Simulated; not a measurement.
## Run report: CH3F3Si, single-point calculation

System: CH3F3Si.
Method: RKS revPBE-D4/def2-TZVP.

The geometry comes from this level: PBE0-D4/def2-SVP.

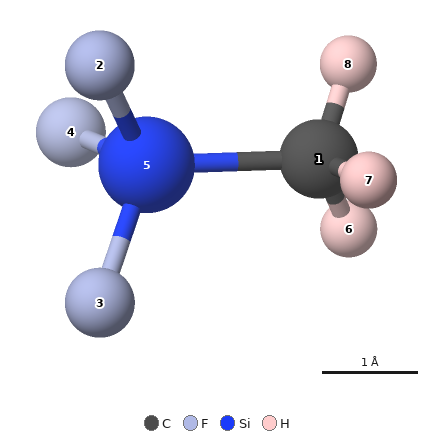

The structure as given in the input (ball-and-stick view, seen at a tilt; atoms are numbered from 1 in the order of the input). Bond lengths as drawn: C–H 1.10 Å, C–Si 1.83 Å and F–Si 1.60 Å.

**Input**
```yaml
crystal:
  periodic: [false, false, false]
  atoms:
    - {symbol: C, position_ang: [0.002117, -0.003176, 0.995799]}
    - {symbol: F, position_ang: [1.484689, -0.030974, -1.438287]}
    - {symbol: F, position_ang: [-0.716123, 1.310771, -1.429304]}
    - {symbol: F, position_ang: [-0.777713, -1.266062, -1.437396]}
    - {symbol: Si, position_ang: [-0.001769, 0.002669, -0.835527]}
    - {symbol: H, position_ang: [-1.026400, 0.035886, 1.383869]}
    - {symbol: H, position_ang: [0.552502, 0.866865, 1.383198]}
    - {symbol: H, position_ang: [0.482696, -0.915979, 1.377647]}
basis:
  gaussian: {orbitals: def2-TZVP, initial_orbitals: start.molden}
hamiltonian: {xc: {name: revPBE}, dispersion: d4}
scf: {omitted_lower_state_checks: [starts]}
output: {orbitals: {seedname: orbitals}}
```

Run as:
```bash
dft run in.yaml --threads 2 --pin off --events-out ev --progress --plain --max-ram 4352MiB
```

**Output**
```
Functional definition: revPBE
  name "revPBE"
  cite "Zhang & Yang, Phys. Rev. Lett. 80, 890 (1998) doi:10.1103/PhysRevLett.80.890"
  cite "Perdew, Burke & Ernzerhof, Phys. Rev. Lett. 77, 3865 (1996) doi:10.1103/PhysRevLett.77.3865"
  parameter kappa = 1.245
  parameter beta = 0.06672455060314922
  exchange = pbe_x(kappa = kappa, mu = beta*pi^2/3)
  correlation = pbe_c(beta = beta)
these checks for a lower state are left out or cut short: starts
1032 factors; their error is unknown
mean field evaluation 1: about -17119.6445 eV, gradient 1.2e1 eV
mean field evaluation 2: about -17119.7311 eV, gradient 1.1e-1 eV
mean field evaluation 4: about -17119.7114 eV, gradient 1.6e-4 eV
mean field -17119.71137759 eV, -629.1377889692 hartree, gradient 1.7e-5 eV, S^2 0.000000; 0 other end points of the search recorded, 0 dependent functions left out
reference -17119.71142037 eV, -629.1377905413 hartree; 25, 25 occupied and 154, 154 virtual orbitals, 1032 factors
Total energy: -17120.17002153 eV, -629.1546438232 hartree
Checks for a lower state left out: starts
```

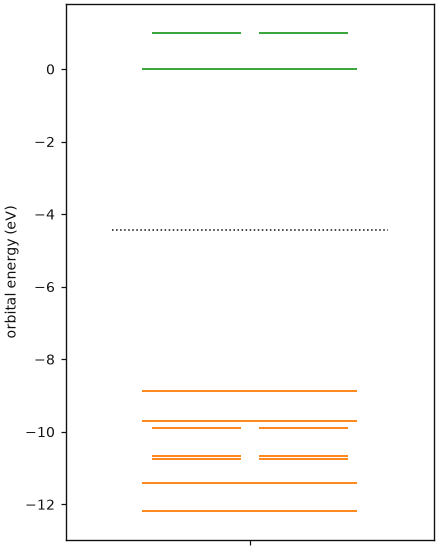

Orbital energies near the frontier; the dotted line parts filled from empty levels, and levels within 0.02 eV of each other stand side by side. Highest filled −8.89 eV, lowest empty 0.00 eV, 8.89 eV apart.

**Summary**

```json
{"quantity": "outcome", "value": "converged"}
{"quantity": "total energy", "value": "−17120.1700 eV"}
{"quantity": "mean-field energy", "value": "−17119.7114 eV"}
{"quantity": "dispersion energy", "value": "−0.4586 eV"}
{"quantity": "SCF solution under orbital rotations", "value": "stable"}
{"quantity": "HOMO", "value": "−8.89 eV"}
{"quantity": "LUMO", "value": "0.00 eV"}
{"quantity": "hardware", "value": "2 threads of AMD EPYC, 149 GiB of memory available, shared host"}
{"quantity": "wall time", "value": "0.9 s (CPU time 1.6 s)"}
{"quantity": "peak memory", "value": "0.2 GiB"}
```
